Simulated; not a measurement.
**Band-structure calculation, with input and output: YIr2Si2**

- system: YIr2Si2 (I4/mmm, 5 atoms in the cell)
- method: DFT PBEsol, scalar-relativistic, plane waves, PAW, no spin polarisation

The structure derives from an entry of the Crystallography Open Database. Figures and captions count atoms from 1; the log counts them from 0 in places.

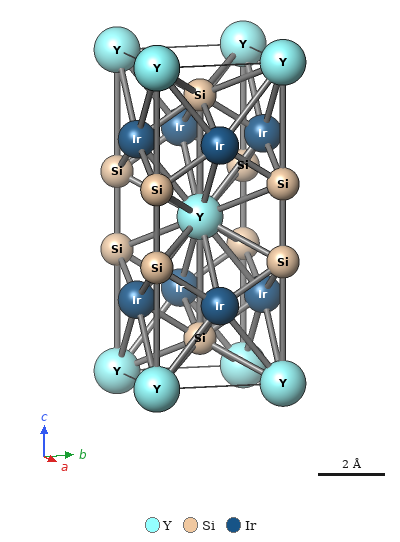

*The input geometry (ball-and-stick view of the cell 2 times as large as that of the calculation, set on its symmetry axes, seen slightly off an axis).*

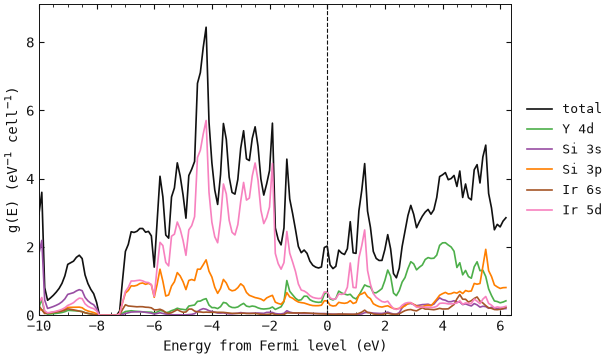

*Density of states (projected on Löwdin-orthogonalised atomic shells), with energies from the Fermi level.*

There are states at the Fermi level: a metal at this level of theory.

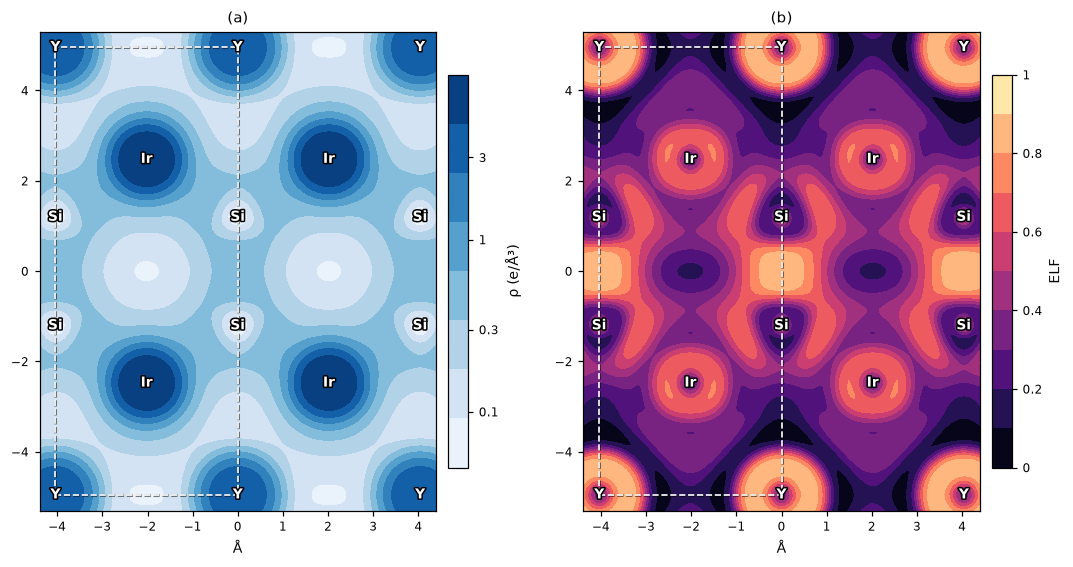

*(a) valence pseudo-density; (b) electron localisation function on the (100) plane of the conventional cell.*

Atoms in the plane: Y, Si and Ir. Si–Ir (2.39 Å): ρ at the midpoint is about 0.64 e/Å³; the ELF is about 0.45 at the midpoint. Si–Si (2.40 Å): ρ is about 0.49 e/Å³ halfway, a local maximum along the line; the ELF peaks at about 0.90 between the atoms, as expected for localised, shared-pair bonding. Y–Ir (3.20 Å): ρ at the midpoint is about 0.19 e/Å³; the ELF is about 0.25 at the midpoint (no shared electron pair). Away from the nuclei the density in this plane falls to 0.09 e/Å³ at its lowest. The strong features right at Y and Ir lie inside the PAW spheres (semicore, d or f shells) and say nothing about bonding. In a PAW calculation such maps are meaningful between the atoms, not at the nuclei.

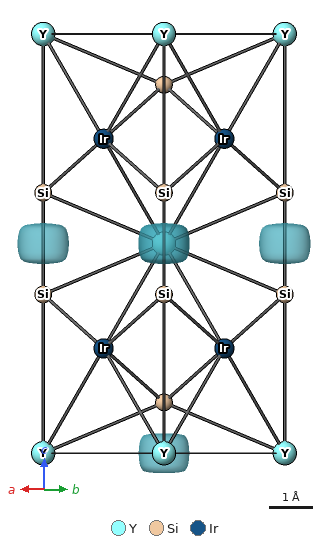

*Isosurface of the electron localisation function at 0.75 (cyan), seen along [110]. Only the valence region is drawn (cores and ρ < 0.01 e/Å³ removed). Sticks mark near contacts. The outline is the cell set on symmetry axes.*

The ELF exceeds this value in two regions between bonded Si–Si atoms (shared pairs), counted in one cell of 10 atoms.  Values along the shortest contacts: Si–Ir (2.39 Å): the ELF is about 0.45 at the midpoint. Si–Si (2.40 Å): the ELF peaks at about 0.90 between the atoms, as expected for localised, shared-pair bonding.

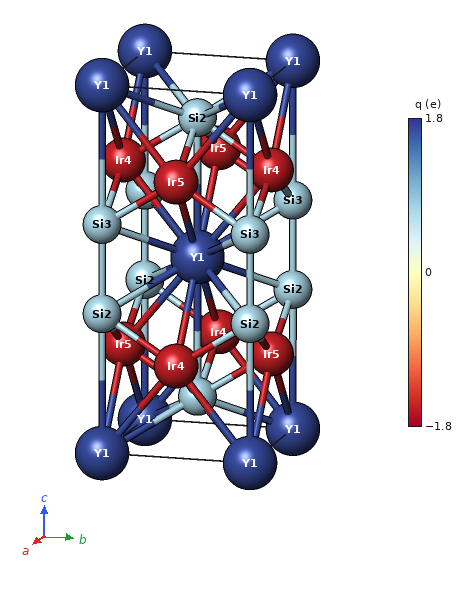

*Bader charges, as the colour of each atom (ball-and-stick view of the cell 2 times as large as that of the calculation, set on its symmetry axes, seen slightly off an axis; atoms are numbered from 1 in the order of the input).*

By element: Y +1.67, Si +0.70 and Ir −1.53 e.

The input that produced these results follows, with the program's output.

## Input file
```yaml
crystal:
  lattice:
    - [-2.0186596874, 2.0186596874, 4.954498867]
    - [2.0186596874, -2.0186596874, 4.954498867]
    - [2.0186596874, 2.0186596874, -4.954498867]
  atoms:
    - { symbol: "Y", position: [0.0, 0.0, 0.0] }
    - { symbol: Si, position: [0.3787390555, 0.3787390555, 0.0] }
    - { symbol: Si, position: [0.6212609445, 0.6212609445, 0.0] }
    - { symbol: Ir, position: [0.75, 0.25, 0.5] }
    - { symbol: Ir, position: [0.25, 0.75, 0.5] }
basis:
  ecutwfc: 420
kpoints:
  mp_grid: { grid: [12, 12, 12] }
  band_path:
    path:
      - [[0.0, 0.0, 0.0], [0.0, 0.0, 0.5], [0.25, 0.25, 0.25], [0.0, 0.5, 0.0], [0.0, 0.0, 0.0], [0.5, 0.5, -0.5], [0.29150178, 0.70849822, -0.29150178]]
      - [[-0.29150178, 0.29150178, 0.29150178], [0.0, 0.0, 0.0]]
      - [[0.0, 0.0, 0.5], [-0.08300357, 0.08300357, 0.5]]
      - [[0.5, 0.5, -0.08300357], [0.5, 0.5, -0.5]]
    npoints: 14
hamiltonian:
  xc: pbesol
scf:
  occupations: { method: gaussian, width: 0.1 }
  n_extra_bands: 12
output:
  forces: true
  stress: true
  eigenvalues: true
  populations: true
  dos: { projected: true, de: 0.02, nscf_kmesh: { grid: [18, 18, 18] } }
  bader: true
  write_density: true
  write_potential: true
  elf: true
  volumetric_format: npy
```

Run as:
```bash
dft run input.yaml --threads 2 --pin off --max-ram 5120MiB --backend cpu --events-out ev --progress --plain --runs-dir out
```

## Log
```
scf.n_extra_bands = 12 over 27 filled bands (N_el = 53.0): the run solves 39 bands
Engine: dft, x86_64-unknown-linux-gnu
Pseudopotentials: kind: paw
Pseudopotential: Y, paw, valence charge 11, recommended cutoff 420 eV (normal), Y.paw
Pseudopotential: Si, paw, valence charge 4, recommended cutoff 420 eV (normal), Si.paw
Pseudopotential: Ir, paw, valence charge 17, recommended cutoff 420 eV (normal), Ir.paw
Functional definition: PBEsol
  exchange = pbesol_x
  correlation = pbesol_c
Crystal: 5 atoms, lattice volume = 80.758 Å³
Basis set: ecut = 420 eV, 1621 PW (Γ), exchange–correlation on 80×80×80 points (8 copies of the dense FFT grid, shifted against one another)
Bands: 39, of which v1, the nominal top of the filled ones, is band 27 counted from 1 (26 counted from 0)
Symmetry: 16 space group operations
Space group: I4/mmm (ITA 139), of the structure as read, at distance tolerance 4.3e-5 Å
k-points: 163 of 1728
Non-local potential: Y, projectors of the file, l = 0: 3, l = 1: 2, l = 2: 2, l = 3: 1
Non-local potential: Si, projectors of the file, l = 0: 2, l = 1: 2, l = 2: 2
Non-local potential: Ir, projectors of the file, l = 0: 3, l = 1: 2, l = 2: 2, l = 3: 1
PAW form: soft (Blöchl's): semilocal exchange-correlation on the pseudo side does not see the compensation charge
PAW frozen core: Y, regenerated for the run's functional, and the local potential with it (the file was generated under x = pbe(κ = 0.804, μ = 0.2195149727645171), c = pbe(β = 0.06672455060314922))
PAW frozen core: Si, regenerated for the run's functional, and the local potential with it (the file was generated under x = pbe(κ = 0.804, μ = 0.2195149727645171), c = pbe(β = 0.06672455060314922))
PAW frozen core: Ir, regenerated for the run's functional, and the local potential with it (the file was generated under x = pbe(κ = 0.804, μ = 0.2195149727645171), c = pbe(β = 0.06672455060314922))
PAW one-centre angular grid: Y, 590 points (default); XC on 64 Gauss nodes
PAW one-centre angular grid: Si, 110 points (default); XC on 64 Gauss nodes
PAW one-centre angular grid: Ir, 590 points (default); XC on 64 Gauss nodes
Initial density: superposition of atomic densities (neutral atoms: chi_scale 0, normalization atom), corrected by the library's trained network
Initial wavefunctions: pseudopotential atomic-orbital guess
Functional: x = pbesol(κ = 0.804, μ = 0.12345679012345678), c = pbesol(β = 0.046)
SCF iter   1: F=—  HF=-28641.777032 eV  |F-HF|=—  |Δ(HF+E_count)|=         —  Δρ=3.53e-3  dr2=7.91e-3  ethr=1.77e-3  ⟨swp⟩=5.5  Hψ=25563  notcnv=0  defer=168
preconditioner: auto → Kerker (q_TF=auto, 2.543 Å⁻¹)  [metal: Δε(μ)=0.020 eV  Ē_g=12.246 eV  σ=0.100 eV  W_gap=0.11  n_scr=32 (ndim 8)  ℏωp=24.4 eV  f_vac=0.000  D(μ)=1.70/eV (n_scr^D=10)]
SCF iter   2: F=—  HF=-28641.776968 eV  |F-HF|=—  |Δ(HF+E_count)|=   6.38e-5  Δρ=2.05e-3  dr2=2.81e-3  ethr=1.49e-5  ⟨swp⟩=2.0  Hψ=8270  notcnv=0  defer=223
SCF iter   3: F=—  HF=-28641.776394 eV  |F-HF|=—  |Δ(HF+E_count)|=   5.74e-4  Δρ=3.04e-4  dr2=1.33e-4  ethr=5.31e-6  ⟨swp⟩=2.0  Hψ=7846  notcnv=0  defer=223
SCF iter   4: F=—  HF=-28641.776354 eV  |F-HF|=—  |Δ(HF+E_count)|=   4.00e-5  Δρ=1.21e-4  dr2=1.90e-5  ethr=2.51e-7  ⟨swp⟩=2.1  Hψ=7762  notcnv=0  defer=223
SCF iter   5: F=—  HF=-28641.776350 eV  |F-HF|=—  |Δ(HF+E_count)|=   4.57e-6  Δρ=2.73e-5  dr2=1.81e-6  ethr=3.58e-8  ⟨swp⟩=2.0  Hψ=7908  notcnv=0  defer=223
SCF iter   6: F=—  HF=-28641.776349 eV  |F-HF|=—  |Δ(HF+E_count)|=   3.36e-7  Δρ=9.30e-6  dr2=1.40e-7  ethr=3.41e-9  ⟨swp⟩=1.9  Hψ=6240  notcnv=0  defer=223
SCF iter   7: F=-28641.776349 eV  HF=-28641.776349 eV  |F-HF|=3.62e-9  |Δ(HF+E_count)|=   2.94e-8  Δρ=1.84e-6  dr2=4.93e-9  ethr=1.89e-10  ⟨swp⟩=12.2  Hψ=37682  notcnv=0
SCF 1 converged in 7 iterations: F = -28641.776349 eV  dr2 = 4.93e-9
  greatest PAW one-centre occupation: 1.000 electrons in one spin orbital (limit 2), on the Ir atom at site 4 (counted from 0), in its partial waves of l = 0
NSCF: frozen V_eff on 130 k-points
NSCF: frozen V_eff on 480 k-points
SCF converged after 7 iterations
Free energy (F): -28641.776349 eV
Harris-Foulkes:  -28641.776349 eV  (|F-HF|=3.62e-9)
Internal energy: -28641.767778 eV  (E = F + TS)
E sigma→0 (E₀):  -28641.772064 eV
Entropy (-TS):   -0.008571 eV (-1.714 meV/atom)
Fermi energy:    16.545746 eV
--- Per-component energies (eV) ---
  E_band       = -433.325330
  E_kinetic    = 1645.046471
  E_local      = -4335.595603  (includes V_loc(G=0)·N_el)
  E_nonlocal   = 253.011149
  E_hartree    = 1716.897103
  E_xc         = -820.789252
  E_vxc        = -900.084264  (∫ρ·V_xc dr)
  E_paw        = -21949.352371  (= ΣΔE_a)
  E_vpaw       = -529.500779  (= ΣTr[D̂ρ^β])
  E_aug_tail   = 0.000167  (compensation charges beyond the density's cutoff)
  E_ewald      = -5151.727907
  E_core_change = 0.742464  (= ΣΔE_core)
  E_smearing   = -0.008571  (= −TS)
  E_closure    = 0.000000  (closes the sum)
  Σ components = -28641.776349   (vs F -28641.776349, Δ=0.00e0)
--- Forces (eV/Å), atoms counted from 1 ---
  atom   1  Y      0.00000000    -0.00000000    -0.00000000
  atom   2  Si     0.00000000     0.00000000     0.00099398
  atom   3  Si    -0.00000000     0.00000000    -0.00099398
  atom   4  Ir     0.00000000    -0.00000000    -0.00000000
  atom   5  Ir    -0.00000000     0.00000000     0.00000000
  max |Σ_I F_I| component: 2.78e-17 eV/Å
--- Stress (GPa, compression-positive) ---
        0.001746       0.000000       0.000000
        0.000000       0.001746      -0.000000
        0.000000       0.000000      -0.000399
  P = ⅓ Tr σ = 0.0010 GPa (0.010 kbar)
--- Band table (eV; the first three rows and the last of 163) ---
  k-point 0: bands = ["-75.8684", "-75.8461", "-32.9378", "-32.9378", "-32.7043", "-32.7043", "-32.6676", "-32.6149", "-25.7906", "-5.8606", "-5.8416", "-5.8416", "4.6198", "7.8785", "9.2938", "10.9107", "11.1323", "11.1323", "13.0151", "13.7621", "13.7621", "14.0897", "14.3851", "15.4106", "15.4106", "15.4655", "15.8769", "17.2872", "18.8758", "18.8758", "19.1860", "20.1669", "20.7527", "21.1482", "22.2719", "22.2719", "24.8673", "25.4218", "25.4467"]
  k-point 1: bands = ["-75.8676", "-75.8468", "-32.9398", "-32.9208", "-32.7223", "-32.7028", "-32.6658", "-32.6166", "-25.7898", "-5.8593", "-5.8513", "-5.8482", "4.7661", "7.9420", "9.4210", "10.8224", "11.1813", "11.2317", "12.7026", "13.3628", "14.0843", "14.1069", "14.3833", "15.1325", "15.2801", "15.3584", "15.8154", "17.4217", "17.8011", "19.1600", "19.7332", "20.4815", "21.0556", "21.5473", "21.8310", "22.8724", "24.5497", "24.9373", "25.3767"]
  k-point 2: bands = ["-75.8656", "-75.8488", "-32.9453", "-32.8745", "-32.7711", "-32.6987", "-32.6608", "-32.6213", "-25.7877", "-5.8759", "-5.8664", "-5.8556", "5.1730", "8.1103", "9.6699", "10.6159", "11.4486", "11.5135", "12.3003", "12.4007", "14.0464", "14.2614", "14.4543", "14.6665", "14.8465", "15.2542", "15.6860", "17.0117", "17.6403", "19.8564", "19.9471", "20.9430", "21.1968", "21.2283", "22.8196", "23.4068", "23.7429", "23.9212", "24.7809"]
  k-point 162: bands = ["-75.8684", "-75.8461", "-32.9377", "-32.9377", "-32.7043", "-32.7043", "-32.6682", "-32.6148", "-25.7887", "-5.8892", "-5.8383", "-5.8383", "5.7683", "6.2502", "9.6622", "10.9514", "11.0697", "11.0697", "12.1363", "12.8577", "13.3308", "13.3308", "15.5612", "16.0291", "16.0291", "16.1780", "17.2870", "18.3486", "18.7399", "20.1489", "20.2057", "20.2057", "20.3405", "21.4706", "21.4706", "22.3357", "22.5273", "22.5273", "23.0310"]
--- Löwdin populations: 5 sites ---
  site symbol       q [e]
     0      Y     10.7228
     1     Si      4.1780
     2     Si      4.1780
     3     Ir     16.6858
     4     Ir     16.6858
  spilling = 0.010371 (of n_electrons = 53.000000)
--- Bader charges: 5 sites ---
  site symbol  charge [e]  shift [e]
     0      Y      1.6683     0.0000
     1     Si      0.7007     0.0246
     2     Si      0.7006     0.0246
     3     Ir     -1.5348     0.0246
     4     Ir     -1.5348     0.0246
  estimated error of the sums over rays = 8.6e-4 e
```

## File bader_charges.tsv
```
# site	symbol	x_ang	y_ang	z_ang	partial_charge_e	electrons	volume_ang3	relative_density_drop	shared_charge_e	partial_wave_shift_e
# quadrature_error_electrons = 8.6e-4
0	Y	0.0000	0.0000	0.0000	1.66830	37.33170	14.59	-	1.66830	0.00000
1	Si	0.0000	0.0000	3.7529	0.70067	13.29933	11.99	-	0.70067	0.02460
2	Si	0.0000	0.0000	6.1561	0.70062	13.29938	11.99	-	0.70062	0.02460
3	Ir	0.0000	2.0187	2.4772	-1.53478	78.53478	21.09	-	-1.53478	0.02460
4	Ir	2.0187	0.0000	2.4772	-1.53482	78.53482	21.09	-	-1.53482	0.02460
```

## File populations.tsv
```
# site	symbol	l	j	q
# orbitals = lowdin
# n_electrons = 53.000000
# spilling = 0.010371
0	Y	0_4S	-	1.971589
0	Y	0_5S	-	0.488973
0	Y	1_4P	-	5.986647
0	Y	2_4D	-	2.275550
1	Si	0_3S	-	1.219700
1	Si	1_3P	-	2.958271
2	Si	0_3S	-	1.219700
2	Si	1_3P	-	2.958271
3	Ir	0_5S	-	1.968323
3	Ir	0_6S	-	0.649835
3	Ir	1_5P	-	5.984720
3	Ir	2_5D	-	8.082946
4	Ir	0_5S	-	1.968323
4	Ir	0_6S	-	0.649835
4	Ir	1_5P	-	5.984720
4	Ir	2_5D	-	8.082946
```

## Key numbers

| quantity | value |
| --- | --- |
| outcome | converged |
| space group (tolerance 0.01 Å) | I4/mmm (139) |
| electrons treated | 53 |
| free energy | −28641.7763 eV |
| Fermi energy | 16.546 eV |
| gap on the k-point mesh | none (metallic) |
| pressure | 0.00 GPa |
| largest force (length of the vector) | 0.001 eV/Å |
| hardware | 2 threads of AMD EPYC (Zen 5), 32 GiB of memory available, shared host |
| wall time | 39 s (CPU time 77 s) |
| peak memory | 1.1 GiB |

Spin–orbit coupling is left out, which matters for Ir.
